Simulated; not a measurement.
System: GdGa2, space group P6/mmm.

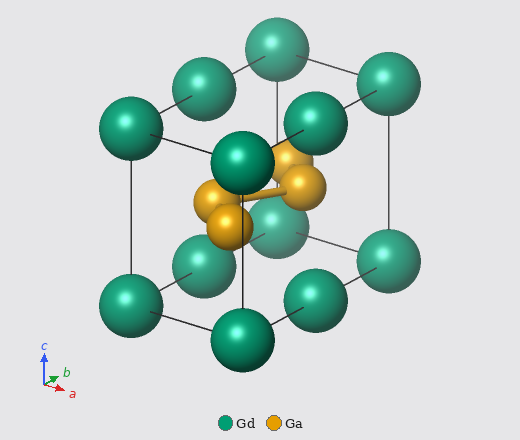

The structure (gadolinium teal, gallium orange). Some periodic images of atoms are drawn too.

The structure is hexagonal, space group P6/mmm (No. 191). The conventional cell has a = 4.223 Å, b = 4.223 Å, c = 4.137 Å, α = 90.00°, β = 90.00°, γ = 120.00°. Nearest to Gd lie 12 Ga at 3.20 Å. Nearest to Ga lie 3 Ga at 2.44 Å and 6 Gd at 3.20 Å. Farther neighbours are not listed.

```
Gd Ga
1.0
     4.22300    0.00000    0.00000
    -4.22300    7.31445    0.00000
     0.00000    0.00000    4.13700
Gd Ga
2 4
Direct
  0.00000 0.00000 0.00000
  0.00000 0.50000 0.00000
  0.33333 0.33333 0.50000
  0.33333 0.83333 0.50000
  0.66667 0.16667 0.50000
  0.66667 0.66667 0.50000
```

Computed with an electronic-structure code: PBEsol with U = 6 eV on Gd f; plane-wave spin-polarised DFT, collinear, default PAW files, self-consistent single point. Settings: cutoff 420 eV, 12×6×10 k-mesh, Fermi-Dirac occupations, smearing width 0.1 eV, search for lower states off, initial order antiferro q=(0,1/2,0) +-, supercell matrix ([1, 0, 0], [0, 2, 0], [0, 0, 1]), start orbitals atoms, PAW set soft 2, starting moments 7 -7 0 0 0 0 μB. Functional: PBEsol with U = 6 eV on Gd f. The cell is a database entry; whether it is the phase that this substance takes at low temperature was not checked, so the results belong to this structure alone. The program's own search for lower states was off in the run that this rests on. The 4f shell is half filled, so it carries no orbital moment to first order.

Question: What does the calculation give for the site moment?

By Hund's rule a half-filled 4f shell holds seven parallel spins, so Gd carries about 7 μB. Opposed moments of equal size cancel, so the cell has no net moment. Symmetry leaves 2 kinds of site among the 6 atoms, and equivalent atoms carry values of equal size. Of the site moment by atom, the largest in size is 7.15 μB, on Gd1.

Site moment by atom:

```
atom  site moment (μB)
 Gd1              7.15
 Gd2             -7.15
 Ga3              0.00
 Ga4              0.00
 Ga5              0.00
 Ga6              0.00
```

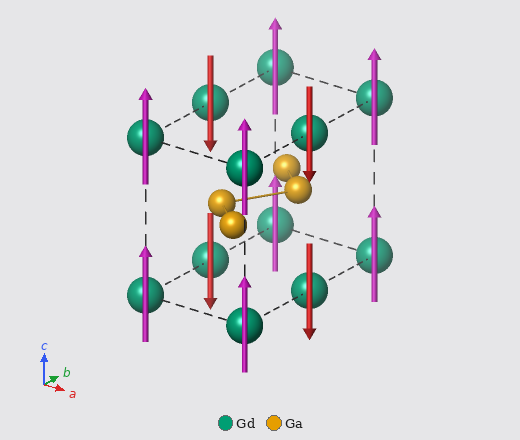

Site moment as arrows, the longest 7.15 μB. Up and down stand for the sign. Arrows give size and sign along the axis of quantisation, drawn up and down the page. The two directions have two colours.

Cost of the run (SCF, PBEsol+U, spin-polarised, GdGa2, 6 atoms, k-mesh 12×6×10, cutoff 420 eV): 56 s of wall time on 4 threads of Intel Xeon 6975P-C (Granite Rapids), shared host.

[Logs and program files are shortened in this print: banners, set-up blocks, solver, clock and traceback lines can be left out without a mark of their own.]

[Logs are printed without paths, hosts, clocks, repeated set-up lines and the standing remarks that a program may print on its own settings, such as how far it seeks lower states.]

[Hosts, paths, dates, database ids (printed as entryN), source tags and the programs' standing remarks are cut or masked in the printed files.]

[Where a cell is said to come from a database of computed structures, the database is the Materials Project.]
